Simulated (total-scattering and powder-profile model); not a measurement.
# Pair distribution function of CuSe₂O₅

CuSe₂O₅ (space group C2/c, No. 15); a = 12.387 Å, b = 4.870 Å, c = 7.992 Å and β = 112.0°. Total scattering of X-rays by this structure would give the G(r) below, computed and cut at Q = 30 Å⁻¹.

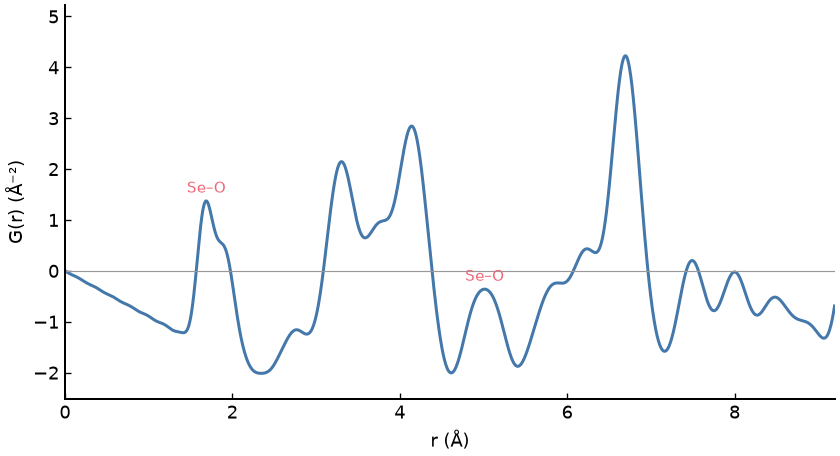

The first peak, at 1.69 Å, comes from Se–O pairs: in the structure Se has two O neighbours at 1.67 Å. Se–O pairs at 1.84 Å and Cu–O pairs at 1.94 Å lie under the same peak or beside it. Next come O–O pairs at 2.60 to 2.73 Å, Cu–O pairs at 2.73 Å and Se–O pairs at 2.83 Å. With X-rays a pair counts by the product of its electrons: Se–Se weighs 18 times as much as O–O. Below the first distance there are no pairs, so G(r) falls along −4πρ₀r, here with ρ₀ = 0.072 atoms/Å³; the ripples on that line and between the peaks come from the cut at Q = 30 Å⁻¹.
